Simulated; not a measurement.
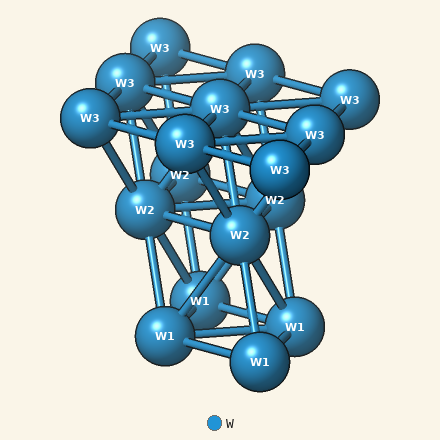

The system is N on a W(111) slab cut from the Fm-3m phase, its upper half relaxed before the scan (3 atoms of substrate and one adsorbate in a 1 × 1 cell); the picture shows it without the atoms that are moved over the map. N is moved along a line over the surface and along the normal, above a rigid substrate. First axis: position of N4 along the long diagonal of the hexagonal surface cell, from above W3. Second axis: height of N4 above the plane of W3. The scan uses a 9 × 7 grid. At 14 points there is no value (left out of the scan, as a rule where atoms come close). Points are written as (first, second). Energies: eV, counted from the lowest grid point. Energies and slopes of some neighbouring points disagree (a jump in structure or state, or too coarse a mesh). These are results of DFT PBEsol, scalar-relativistic, plane waves, PAW, not measurements. Settings: cutoff 420 eV, k-mesh 12×12×1, gaussian smearing 0.1 eV, spin-polarised.

Range: position of N4 along the long diagonal of the hexagonal surface cell from 0.00 to 4.35 Å; height of N4 above the plane of W3 from 1.23 to 4.09 Å.

Predict the map.

Answer. The lowest grid point is at (3.26 Å, 1.23 Å) [nearest 3 W at 2.04 Å]. It lies at the edge of the scanned range, so the true minimum may lie outside. The highest grid point, (3.26 Å, 4.09 Å), lies 7.0 eV above the lowest.

```
second ↓, first →  0.00  0.54  1.09  1.63  2.18  2.72  3.26  3.81  4.35
             4.09   7.0   7.0   7.0   7.0   7.0   7.0   7.0   7.0   7.0
             3.39   6.8   6.8   6.8   6.8   6.8     –   6.8     –   6.8
             2.89   6.4   6.4   6.5   6.5   6.5   6.5   6.5   6.5   6.4
             2.49   5.6   5.7   5.7   5.7   5.8     –   5.8     –   5.7
             2.07   3.9   3.9   4.1   4.2   4.2   4.2   4.2   4.1   3.9
             1.65     –     –   2.0   2.2   2.1     –   2.0     –     –
             1.23     –     –     –   0.1   0.4   0.4   0.0     –     –
```

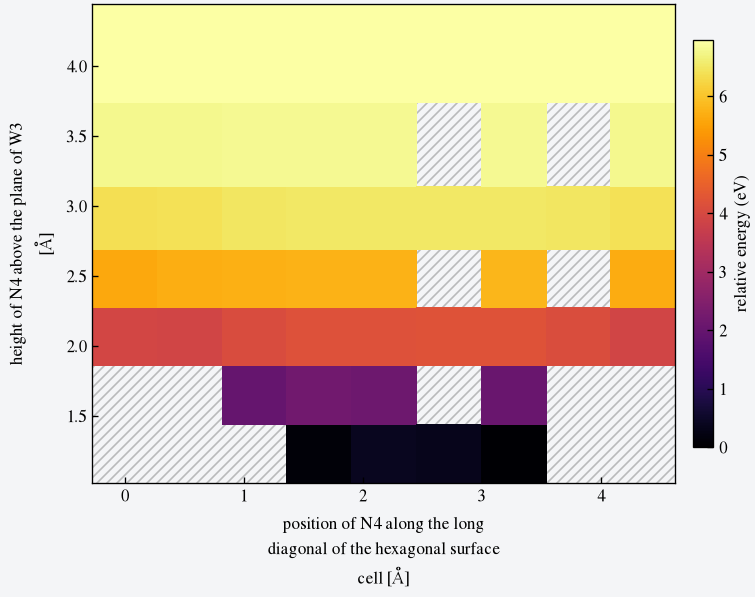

Drawn: one coloured cell a grid point, hatched blanks where no value was computed.

The whole map (49 points run) took 46 min on 1 thread of Intel(R) Xeon(R) Platinum 8259CL CPU @ 2.50GHz (Skylake/Cascade Lake), on a shared host.

PAW datasets: the set soft_1.
